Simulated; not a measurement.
**BH2+ (singlet): PBE, r2SCAN, PBE0, B3LYP, BHLYP over a scan of the angle H2–B1–H3, aug-cc-pVTZ**

Aim: run BH2+ (singlet) with these functionals over a scan of the angle H2–B1–H3, and hold them against the top wave-function level at the same points.

Computed with an electronic-structure code, Gaussian basis. Level: aug-cc-pVTZ, all electrons in the functionals.

Plan: PBE, r2SCAN, PBE0, B3LYP, BHLYP, at 70.7°; 86.6°; 102.0°; 125.6°; 142.4°; 156.1°; 180.0°.

7 further runs of the same task are left out: 1 for a known fault of the program, 4 that didn't finish, 2 set aside as unsound or not needed.

## Step 1: The geometry

The geometry derives from a PBE0/def2-TZVP stationary point (not a proven minimum). One angle is set to the value named; bond lengths are kept.

3 atoms, charge 1, spin multiplicity 1.

Atoms are counted from 1 here; the program's logs count them from 0.

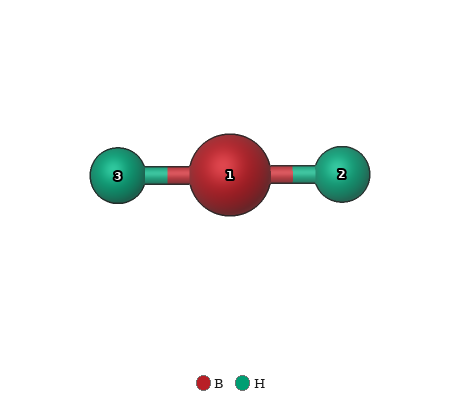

The geometry (boron red, hydrogen teal); atoms are numbered from 1 in the order of the file.

Geometry (Å):

```xyz
3
charge 1, multiplicity 1
B     0.0000    0.0000    0.0000
H     0.0000    0.0000   -1.1792
H     0.0000    0.0000    1.1792
```

No dispersion term is added. B3LYP takes the VWN-RPA correlation.

The geometry shown and the zero of energy belong to the point 180.0°. The yardstick, FCI, and other wave-function levels (R restricted, U unrestricted, valence and pair active spaces) come from earlier runs.

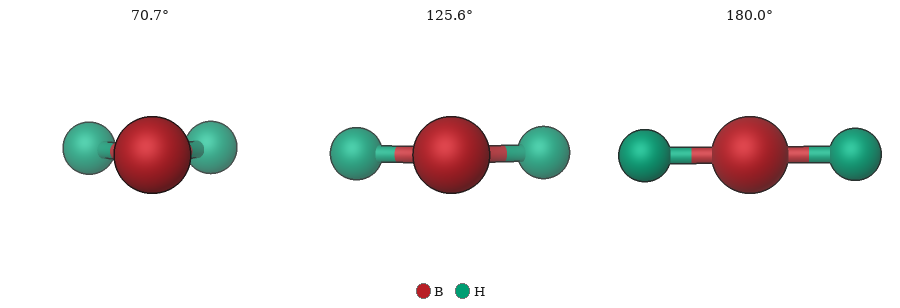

Three points of the scan; sticks are drawn by distance.

## Step 2: PBE, 70.7°

File in.yaml:

```yaml
crystal:
  periodic: [false, false, false]
  atoms:
    - {symbol: B, position_ang: [-0.151154, 0.000000, 0.000000]}
    - {symbol: H, position_ang: [0.810625, 0.000000, -0.682238]}
    - {symbol: H, position_ang: [0.810625, 0.000000, 0.682238]}
basis:
  gaussian: {orbitals: aug-cc-pVTZ}
total_charge: 1
magnetization: {spin_polarized: true, initial_magnetization: 0}
hamiltonian: {xc: {name: PBE}}
output: {orbitals: {seedname: orbitals}}
```

On the command line:

```console
$ dft run in.yaml --threads 1 --pin off --events-out ev --progress --plain --max-ram 2393MiB
```

The log of the run, shortened:

```text
Functional definition: PBE
  name "PBE"
  cite "Perdew, Burke & Ernzerhof, Phys. Rev. Lett. 77, 3865 (1996) doi:10.1103/PhysRevLett.77.3865"
  parent pbe
[...]
363 factors; their error is unknown
[...]
mean field -691.89072066 eV, -25.4265150039 hartree, gradient 1.9e-5 eV, S^2 0.714919; 7 other end points of the search recorded, 0 dependent functions left out
reference -691.89074839 eV, -25.4265160231 hartree; 3, 3 occupied and 89, 89 virtual orbitals, 363 factors
Total energy: -691.89074839 eV, -25.4265160231 hartree
```

Wall time 14 s (1 thread of Intel Xeon at 2.50GHz, shared host).

From the report: ⟨S²⟩ of the determinant 0.715 (pure singlet: 0.00). The determinant is far from a pure spin state, so its energy mixes those of several spin states (harmless only where they are near-degenerate, as at dissociation).

## Step 3: PBE, 86.6°

File in.yaml:

```yaml
crystal:
  periodic: [false, false, false]
  atoms:
    - {symbol: B, position_ang: [-0.134871, 0.000000, 0.000000]}
    - {symbol: H, position_ang: [0.723304, 0.000000, -0.808704]}
    - {symbol: H, position_ang: [0.723304, 0.000000, 0.808704]}
basis:
  gaussian: {orbitals: aug-cc-pVTZ}
total_charge: 1
magnetization: {spin_polarized: true, initial_magnetization: 0}
hamiltonian: {xc: {name: PBE}}
output: {orbitals: {seedname: orbitals}}
```

Launched as before.

The log of the run, shortened:

```text
Functional definition: PBE
  name "PBE"
  cite "Perdew, Burke & Ernzerhof, Phys. Rev. Lett. 77, 3865 (1996) doi:10.1103/PhysRevLett.77.3865"
  parent pbe
[...]
363 factors; their error is unknown
[...]
mean field -692.81253075 eV, -25.4603908999 hartree, gradient 2.4e-5 eV, S^2 0.162182; 7 other end points of the search recorded, 0 dependent functions left out
reference -692.81255628 eV, -25.4603918380 hartree; 3, 3 occupied and 89, 89 virtual orbitals, 363 factors
Total energy: -692.81255628 eV, -25.4603918380 hartree
```

Wall time 14 s (1 thread of Intel Xeon at 2.50GHz, shared host).

From the report: ⟨S²⟩ of the determinant 0.162 (pure singlet: 0.00).

## Step 4: PBE, 102.0°

File in.yaml:

```yaml
crystal:
  periodic: [false, false, false]
  atoms:
    - {symbol: B, position_ang: [-0.116626, 0.000000, 0.000000]}
    - {symbol: H, position_ang: [0.625457, 0.000000, -0.916396]}
    - {symbol: H, position_ang: [0.625457, 0.000000, 0.916396]}
basis:
  gaussian: {orbitals: aug-cc-pVTZ}
total_charge: 1
hamiltonian: {xc: {name: PBE}}
output: {orbitals: {seedname: orbitals}}
```

Launched as before.

The log of the run, shortened:

```text
Functional definition: PBE
  name "PBE"
  cite "Perdew, Burke & Ernzerhof, Phys. Rev. Lett. 77, 3865 (1996) doi:10.1103/PhysRevLett.77.3865"
  parent pbe
[...]
363 factors; their error is unknown
[...]
mean field -693.82545361 eV, -25.4976151285 hartree, gradient 1.3e-5 eV, S^2 0.000000; 0 other end points of the search recorded, 0 dependent functions left out
reference -693.82547662 eV, -25.4976159740 hartree; 3, 3 occupied and 89, 89 virtual orbitals, 363 factors
Total energy: -693.82547662 eV, -25.4976159740 hartree
```

It took 2.8 s on 1 thread of Intel Xeon at 2.50GHz, shared host.

## Step 5: PBE, 125.6°

File in.yaml:

```yaml
crystal:
  periodic: [false, false, false]
  atoms:
    - {symbol: B, position_ang: [-0.084710, 0.000000, 0.000000]}
    - {symbol: H, position_ang: [0.454291, 0.000000, -1.048783]}
    - {symbol: H, position_ang: [0.454291, 0.000000, 1.048783]}
basis:
  gaussian: {orbitals: aug-cc-pVTZ}
total_charge: 1
hamiltonian: {xc: {name: PBE}}
output: {orbitals: {seedname: orbitals}}
```

The command is unchanged.

The log of the run, shortened:

```text
Functional definition: PBE
  name "PBE"
  cite "Perdew, Burke & Ernzerhof, Phys. Rev. Lett. 77, 3865 (1996) doi:10.1103/PhysRevLett.77.3865"
  parent pbe
[...]
363 factors; their error is unknown
[...]
mean field -694.95133673 eV, -25.5389905698 hartree, gradient 1.9e-5 eV, S^2 0.000000; 0 other end points of the search recorded, 0 dependent functions left out
reference -694.95135891 eV, -25.5389913850 hartree; 3, 3 occupied and 89, 89 virtual orbitals, 363 factors
Total energy: -694.95135891 eV, -25.5389913850 hartree
```

Run time: 1.5 s. Hardware: 1 thread of Intel Xeon at 2.50GHz, shared host.

## Step 6: PBE, 142.4°

File in.yaml:

```yaml
crystal:
  periodic: [false, false, false]
  atoms:
    - {symbol: B, position_ang: [-0.059723, 0.000000, 0.000000]}
    - {symbol: H, position_ang: [0.320287, 0.000000, -1.116271]}
    - {symbol: H, position_ang: [0.320287, 0.000000, 1.116271]}
basis:
  gaussian: {orbitals: aug-cc-pVTZ}
total_charge: 1
hamiltonian: {xc: {name: PBE}}
output: {orbitals: {seedname: orbitals}}
```

Launched as before.

The log of the run, shortened:

```text
Functional definition: PBE
  name "PBE"
  cite "Perdew, Burke & Ernzerhof, Phys. Rev. Lett. 77, 3865 (1996) doi:10.1103/PhysRevLett.77.3865"
  parent pbe
[...]
363 factors; their error is unknown
[...]
mean field -695.47446014 eV, -25.5582150007 hartree, gradient 1.4e-5 eV, S^2 0.000000; 0 other end points of the search recorded, 0 dependent functions left out
reference -695.47448189 eV, -25.5582158000 hartree; 3, 3 occupied and 89, 89 virtual orbitals, 363 factors
Total energy: -695.47448189 eV, -25.5582158000 hartree
```

Wall time 1.9 s (1 thread of Intel Xeon at 2.50GHz, shared host).

## Step 7: PBE, 156.1°

File in.yaml:

```yaml
crystal:
  periodic: [false, false, false]
  atoms:
    - {symbol: B, position_ang: [-0.038372, 0.000000, 0.000000]}
    - {symbol: H, position_ang: [0.205787, 0.000000, -1.153627]}
    - {symbol: H, position_ang: [0.205787, 0.000000, 1.153627]}
basis:
  gaussian: {orbitals: aug-cc-pVTZ}
total_charge: 1
hamiltonian: {xc: {name: PBE}}
output: {orbitals: {seedname: orbitals}}
```

Launched as before.

The log of the run, shortened:

```text
Functional definition: PBE
  name "PBE"
  cite "Perdew, Burke & Ernzerhof, Phys. Rev. Lett. 77, 3865 (1996) doi:10.1103/PhysRevLett.77.3865"
  parent pbe
[...]
363 factors; their error is unknown
[...]
mean field -695.75108756 eV, -25.5683808707 hartree, gradient 2.4e-5 eV, S^2 0.000000; 0 other end points of the search recorded, 0 dependent functions left out
reference -695.75110910 eV, -25.5683816625 hartree; 3, 3 occupied and 89, 89 virtual orbitals, 363 factors
Total energy: -695.75110910 eV, -25.5683816625 hartree
```

Run time: 1.4 s. Hardware: 1 thread of Intel Xeon at 2.50GHz, shared host.

## Step 8: PBE, 180.0°

File in.yaml:

```yaml
crystal:
  periodic: [false, false, false]
  atoms:
    - {symbol: B, position_ang: [0.000000, 0.000000, 0.000000]}
    - {symbol: H, position_ang: [0.000000, 0.000000, -1.179181]}
    - {symbol: H, position_ang: [0.000000, 0.000000, 1.179181]}
basis:
  gaussian: {orbitals: aug-cc-pVTZ}
total_charge: 1
hamiltonian: {xc: {name: PBE}}
output: {orbitals: {seedname: orbitals}}
```

Launched as before.

The log of the run, shortened:

```text
Functional definition: PBE
  name "PBE"
  cite "Perdew, Burke & Ernzerhof, Phys. Rev. Lett. 77, 3865 (1996) doi:10.1103/PhysRevLett.77.3865"
  parent pbe
[...]
363 factors; their error is unknown
[...]
mean field -695.93546447 eV, -25.5751565972 hartree, gradient 3.2e-6 eV, S^2 0.000000; 0 other end points of the search recorded, 0 dependent functions left out
reference -695.93548609 eV, -25.5751573919 hartree; 3, 3 occupied and 89, 89 virtual orbitals, 363 factors
Total energy: -695.93548609 eV, -25.5751573919 hartree
```

It took 1.6 s on 1 thread of Intel Xeon at 2.50GHz, shared host.

## Step 9: r2SCAN, 70.7°

File in.yaml:

```yaml
crystal:
  periodic: [false, false, false]
  atoms:
    - {symbol: B, position_ang: [-0.151154, 0.000000, 0.000000]}
    - {symbol: H, position_ang: [0.810625, 0.000000, -0.682238]}
    - {symbol: H, position_ang: [0.810625, 0.000000, 0.682238]}
basis:
  gaussian: {orbitals: aug-cc-pVTZ}
total_charge: 1
magnetization: {spin_polarized: true, initial_magnetization: 0}
hamiltonian: {xc: {name: r2SCAN}}
output: {forces: true}
```

The command is unchanged.

The log of the run:

```text
Functional definition: r2SCAN
  name "r2SCAN"
  cite "Furness, Kaplan, Ning, Perdew & Sun, J. Phys. Chem. Lett. 11, 8208 (2020) doi:10.1021/acs.jpclett.0c02405"
  cite "Furness, Kaplan, Ning, Perdew & Sun, J. Phys. Chem. Lett. 11, 9248 (2020) doi:10.1021/acs.jpclett.0c03077"
  parent r2scan
  parameter k0 = 0.174
  parameter k1 = 0.065
  parameter a1 = 4.9479
  exchange = r2scan_x(k0 = k0, k1 = k1, a1 = a1)
  correlation = r2scan_c
363 factors; their error is unknown
mean field evaluation 1: about -690.3195 eV, gradient 1.7e1 eV
mean field evaluation 2: about -691.1485 eV, gradient 1.2e1 eV
mean field evaluation 4: about -692.2048 eV, gradient 2.5e-1 eV
mean field evaluation 8: about -692.1843 eV, gradient 3.1e-3 eV
mean field evaluation 16: about -692.3622 eV, gradient 1.3e0 eV
mean field evaluation 32: about -692.7562 eV, gradient 1.3e-6 eV
mean field evaluation 64: about -692.1843 eV, gradient 6.1e-6 eV
mean field -692.75624348 eV, -25.4583223808 hartree, gradient 3.3e-6 eV, S^2 0.759166; 5 other end points of the search recorded, 0 dependent functions left out
the calculation of the forces begins
reference -692.75625257 eV, -25.4583227147 hartree; 3, 3 occupied and 89, 89 virtual orbitals, 363 factors
Total energy: -692.75625257 eV, -25.4583227147 hartree
Atom 0 at    -0.151154     0.000000     0.000000 Å, force    -0.146879     0.000000     0.000002 eV/Å
Atom 1 at     0.810625     0.000000    -0.682238 Å, force     0.073440    -0.000000    -2.661410 eV/Å
Atom 2 at     0.810625     0.000000     0.682238 Å, force     0.073439     0.000000     2.661409 eV/Å
Dipole moment:    -0.088550    -0.000000     0.000000 e Å
```

Run time: 24 s. Hardware: 1 thread of Intel Xeon at 2.50GHz, shared host.

From the report: ⟨S²⟩ of the determinant 0.759 (pure singlet: 0.00). The determinant is far from a pure spin state, so its energy mixes those of several spin states (harmless only where they are near-degenerate, as at dissociation).

## Step 10: r2SCAN, 86.6°

File in.yaml:

```yaml
crystal:
  periodic: [false, false, false]
  atoms:
    - {symbol: B, position_ang: [-0.134871, 0.000000, 0.000000]}
    - {symbol: H, position_ang: [0.723304, 0.000000, -0.808704]}
    - {symbol: H, position_ang: [0.723304, 0.000000, 0.808704]}
basis:
  gaussian: {orbitals: aug-cc-pVTZ}
total_charge: 1
magnetization: {spin_polarized: true, initial_magnetization: 0}
hamiltonian: {xc: {name: r2SCAN}}
output: {forces: true}
```

The command is unchanged.

The log of the run:

```text
Functional definition: r2SCAN
  name "r2SCAN"
  cite "Furness, Kaplan, Ning, Perdew & Sun, J. Phys. Chem. Lett. 11, 8208 (2020) doi:10.1021/acs.jpclett.0c02405"
  cite "Furness, Kaplan, Ning, Perdew & Sun, J. Phys. Chem. Lett. 11, 9248 (2020) doi:10.1021/acs.jpclett.0c03077"
  parent r2scan
  parameter k0 = 0.174
  parameter k1 = 0.065
  parameter a1 = 4.9479
  exchange = r2scan_x(k0 = k0, k1 = k1, a1 = a1)
  correlation = r2scan_c
363 factors; their error is unknown
mean field evaluation 1: about -691.9796 eV, gradient 1.5e1 eV
mean field evaluation 2: about -692.8880 eV, gradient 9.5e0 eV
mean field evaluation 4: about -693.5769 eV, gradient 1.8e-1 eV
mean field evaluation 8: about -693.5551 eV, gradient 3.6e-3 eV
mean field evaluation 16: about -693.5926 eV, gradient 9.3e-1 eV
mean field evaluation 32: about -693.5551 eV, gradient 2.2e-4 eV
mean field -693.60881128 eV, -25.4896536696 hartree, gradient 3.2e-5 eV, S^2 0.293100; 4 other end points of the search recorded, 0 dependent functions left out
the calculation of the forces begins
reference -693.60881986 eV, -25.4896539849 hartree; 3, 3 occupied and 89, 89 virtual orbitals, 363 factors
Total energy: -693.60881986 eV, -25.4896539849 hartree
Atom 0 at    -0.134871     0.000000     0.000000 Å, force     2.775438    -0.000000    -0.000000 eV/Å
Atom 1 at     0.723304     0.000000    -0.808704 Å, force    -1.387719     0.000000    -2.841477 eV/Å
Atom 2 at     0.723304     0.000000     0.808704 Å, force    -1.387719    -0.000000     2.841477 eV/Å
Dipole moment:    -0.257202     0.000000    -0.000000 e Å
```

Wall time 11 s (1 thread of Intel Xeon at 2.50GHz, shared host).

From the report: ⟨S²⟩ of the determinant 0.293 (pure singlet: 0.00).

## Step 11: r2SCAN, 102.0°

File in.yaml:

```yaml
crystal:
  periodic: [false, false, false]
  atoms:
    - {symbol: B, position_ang: [-0.116626, 0.000000, 0.000000]}
    - {symbol: H, position_ang: [0.625457, 0.000000, -0.916396]}
    - {symbol: H, position_ang: [0.625457, 0.000000, 0.916396]}
basis:
  gaussian: {orbitals: aug-cc-pVTZ}
total_charge: 1
hamiltonian: {xc: {name: r2SCAN}}
output: {forces: true}
```

Launched as before.

The log of the run, shortened:

```text
Functional definition: r2SCAN
  name "r2SCAN"
  cite "Furness, Kaplan, Ning, Perdew & Sun, J. Phys. Chem. Lett. 11, 8208 (2020) doi:10.1021/acs.jpclett.0c02405"
  cite "Furness, Kaplan, Ning, Perdew & Sun, J. Phys. Chem. Lett. 11, 9248 (2020) doi:10.1021/acs.jpclett.0c03077"
  parent r2scan
[...]
363 factors; their error is unknown
[...]
reference -694.60721212 eV, -25.5263442236 hartree; 3, 3 occupied and 89, 89 virtual orbitals, 363 factors
Total energy: -694.60721212 eV, -25.5263442236 hartree
Atom 0 at    -0.116626     0.000000     0.000000 Å, force     3.969358     0.000000    -0.000000 eV/Å
Atom 1 at     0.625457     0.000000    -0.916396 Å, force    -1.984679     0.000000    -2.189230 eV/Å
Atom 2 at     0.625457     0.000000     0.916396 Å, force    -1.984679    -0.000000     2.189230 eV/Å
Dipole moment:    -0.296140    -0.000000     0.000000 e Å
```

It took 4.1 s on 1 thread of Intel Xeon at 2.50GHz, shared host.

## Step 12: r2SCAN, 125.6°

File in.yaml:

```yaml
crystal:
  periodic: [false, false, false]
  atoms:
    - {symbol: B, position_ang: [-0.084710, 0.000000, 0.000000]}
    - {symbol: H, position_ang: [0.454291, 0.000000, -1.048783]}
    - {symbol: H, position_ang: [0.454291, 0.000000, 1.048783]}
basis:
  gaussian: {orbitals: aug-cc-pVTZ}
total_charge: 1
hamiltonian: {xc: {name: r2SCAN}}
```

Same command.

The log of the run, shortened:

```text
Functional definition: r2SCAN
  name "r2SCAN"
  cite "Furness, Kaplan, Ning, Perdew & Sun, J. Phys. Chem. Lett. 11, 8208 (2020) doi:10.1021/acs.jpclett.0c02405"
  cite "Furness, Kaplan, Ning, Perdew & Sun, J. Phys. Chem. Lett. 11, 9248 (2020) doi:10.1021/acs.jpclett.0c03077"
  parent r2scan
[...]
363 factors; their error is unknown
[...]
mean field -695.76083202 eV, -25.5687389732 hartree, gradient 3.7e-5 eV, S^2 0.000000; 0 other end points of the search recorded, 0 dependent functions left out
reference -695.76083829 eV, -25.5687392035 hartree; 3, 3 occupied and 89, 89 virtual orbitals, 363 factors
Total energy: -695.76083829 eV, -25.5687392035 hartree
```

It took 2.4 s on 1 thread of Intel Xeon at 2.50GHz, shared host.

## Step 13: r2SCAN, 142.4°

File in.yaml:

```yaml
crystal:
  periodic: [false, false, false]
  atoms:
    - {symbol: B, position_ang: [-0.059723, 0.000000, 0.000000]}
    - {symbol: H, position_ang: [0.320287, 0.000000, -1.116271]}
    - {symbol: H, position_ang: [0.320287, 0.000000, 1.116271]}
basis:
  gaussian: {orbitals: aug-cc-pVTZ}
total_charge: 1
hamiltonian: {xc: {name: r2SCAN}}
output: {forces: true}
```

The command is unchanged.

The log of the run, shortened:

```text
Functional definition: r2SCAN
  name "r2SCAN"
  cite "Furness, Kaplan, Ning, Perdew & Sun, J. Phys. Chem. Lett. 11, 8208 (2020) doi:10.1021/acs.jpclett.0c02405"
  cite "Furness, Kaplan, Ning, Perdew & Sun, J. Phys. Chem. Lett. 11, 9248 (2020) doi:10.1021/acs.jpclett.0c03077"
  parent r2scan
[...]
363 factors; their error is unknown
[...]
reference -696.29545628 eV, -25.5883860525 hartree; 3, 3 occupied and 89, 89 virtual orbitals, 363 factors
Total energy: -696.29545628 eV, -25.5883860525 hartree
Atom 0 at    -0.059723     0.000000     0.000000 Å, force     2.314657     0.000000     0.000000 eV/Å
Atom 1 at     0.320287     0.000000    -1.116271 Å, force    -1.157328    -0.000000    -0.440544 eV/Å
Atom 2 at     0.320287     0.000000     1.116271 Å, force    -1.157328    -0.000000     0.440544 eV/Å
Dipole moment:    -0.149464     0.000000    -0.000000 e Å
```

It took 3 s on 1 thread of Intel Xeon at 2.50GHz, shared host.

## Step 14: r2SCAN, 156.1°

File in.yaml:

```yaml
crystal:
  periodic: [false, false, false]
  atoms:
    - {symbol: B, position_ang: [-0.038372, 0.000000, 0.000000]}
    - {symbol: H, position_ang: [0.205787, 0.000000, -1.153627]}
    - {symbol: H, position_ang: [0.205787, 0.000000, 1.153627]}
basis:
  gaussian: {orbitals: aug-cc-pVTZ}
total_charge: 1
hamiltonian: {xc: {name: r2SCAN}}
output: {forces: true}
```

Launched as before.

The log of the run, shortened:

```text
Functional definition: r2SCAN
  name "r2SCAN"
  cite "Furness, Kaplan, Ning, Perdew & Sun, J. Phys. Chem. Lett. 11, 8208 (2020) doi:10.1021/acs.jpclett.0c02405"
  cite "Furness, Kaplan, Ning, Perdew & Sun, J. Phys. Chem. Lett. 11, 9248 (2020) doi:10.1021/acs.jpclett.0c03077"
  parent r2scan
[...]
363 factors; their error is unknown
[...]
reference -696.57772373 eV, -25.5987591898 hartree; 3, 3 occupied and 89, 89 virtual orbitals, 363 factors
Total energy: -696.57772373 eV, -25.5987591898 hartree
Atom 0 at    -0.038372     0.000000     0.000000 Å, force     1.517390    -0.000000     0.000000 eV/Å
Atom 1 at     0.205787     0.000000    -1.153627 Å, force    -0.758695     0.000000    -0.132964 eV/Å
Atom 2 at     0.205787     0.000000     1.153627 Å, force    -0.758695     0.000000     0.132964 eV/Å
Dipole moment:    -0.095518    -0.000000     0.000000 e Å
```

Run time: 2.9 s. Hardware: 1 thread of Intel Xeon at 2.50GHz, shared host.

## Step 15: r2SCAN, 180.0°

File in.yaml:

```yaml
crystal:
  periodic: [false, false, false]
  atoms:
    - {symbol: B, position_ang: [0.000000, 0.000000, 0.000000]}
    - {symbol: H, position_ang: [0.000000, 0.000000, -1.179181]}
    - {symbol: H, position_ang: [0.000000, 0.000000, 1.179181]}
basis:
  gaussian: {orbitals: aug-cc-pVTZ}
total_charge: 1
hamiltonian: {xc: {name: r2SCAN}}
output: {forces: true}
```

Launched as before.

The log of the run, shortened:

```text
Functional definition: r2SCAN
  name "r2SCAN"
  cite "Furness, Kaplan, Ning, Perdew & Sun, J. Phys. Chem. Lett. 11, 8208 (2020) doi:10.1021/acs.jpclett.0c02405"
  cite "Furness, Kaplan, Ning, Perdew & Sun, J. Phys. Chem. Lett. 11, 9248 (2020) doi:10.1021/acs.jpclett.0c03077"
  parent r2scan
[...]
363 factors; their error is unknown
[...]
reference -696.76573149 eV, -25.6056683476 hartree; 3, 3 occupied and 89, 89 virtual orbitals, 363 factors
Total energy: -696.76573149 eV, -25.6056683476 hartree
Atom 0 at     0.000000     0.000000     0.000000 Å, force    -0.000000     0.000000     0.000000 eV/Å
Atom 1 at     0.000000     0.000000    -1.179181 Å, force     0.000000    -0.000000     0.075086 eV/Å
Atom 2 at     0.000000     0.000000     1.179181 Å, force     0.000000    -0.000000    -0.075086 eV/Å
Dipole moment:     0.000000     0.000000    -0.000000 e Å
```

It took 3 s on 1 thread of Intel Xeon at 2.50GHz, shared host.

## Step 16: PBE0, 70.7°

File in.yaml:

```yaml
crystal:
  periodic: [false, false, false]
  atoms:
    - {symbol: B, position_ang: [-0.151154, 0.000000, 0.000000]}
    - {symbol: H, position_ang: [0.810625, 0.000000, -0.682238]}
    - {symbol: H, position_ang: [0.810625, 0.000000, 0.682238]}
basis:
  gaussian: {orbitals: aug-cc-pVTZ}
total_charge: 1
magnetization: {spin_polarized: true, initial_magnetization: 0}
hamiltonian: {xc: {name: PBE0}}
output: {forces: true, orbitals: {seedname: orbitals}}
```

Same command.

The log of the run, shortened:

```text
Functional definition: PBE0
  name "PBE0"
  cite "Adamo & Barone, J. Chem. Phys. 110, 6158 (1999) doi:10.1063/1.478522"
  cite "Perdew, Burke & Ernzerhof, Phys. Rev. Lett. 77, 3865 (1996) doi:10.1103/PhysRevLett.77.3865"
  parent pbe
[...]
363 factors; their error is unknown
[...]
mean field -692.08841323 eV, -25.4337800718 hartree, gradient 1.9e-5 eV, S^2 0.693436; 4 other end points of the search recorded, 0 dependent functions left out
[...]
reference -692.08843370 eV, -25.4337808242 hartree; 3, 3 occupied and 89, 89 virtual orbitals, 363 factors
Total energy: -692.08843370 eV, -25.4337808242 hartree
Atom 0 at    -0.151154     0.000000     0.000000 Å, force     0.306585     0.000000    -0.000009 eV/Å
Atom 1 at     0.810625     0.000000    -0.682238 Å, force    -0.153297    -0.000000    -2.913569 eV/Å
Atom 2 at     0.810625     0.000000     0.682238 Å, force    -0.153289     0.000000     2.913578 eV/Å
Dipole moment:    -0.114064    -0.000000    -0.000001 e Å
```

Run time: 7.5 s. Hardware: 1 thread of Intel Xeon at 2.50GHz, shared host.

From the report: ⟨S²⟩ of the determinant 0.693 (pure singlet: 0.00). The determinant is far from a pure spin state, so its energy mixes those of several spin states (harmless only where they are near-degenerate, as at dissociation).

[end of part 1 of 3]
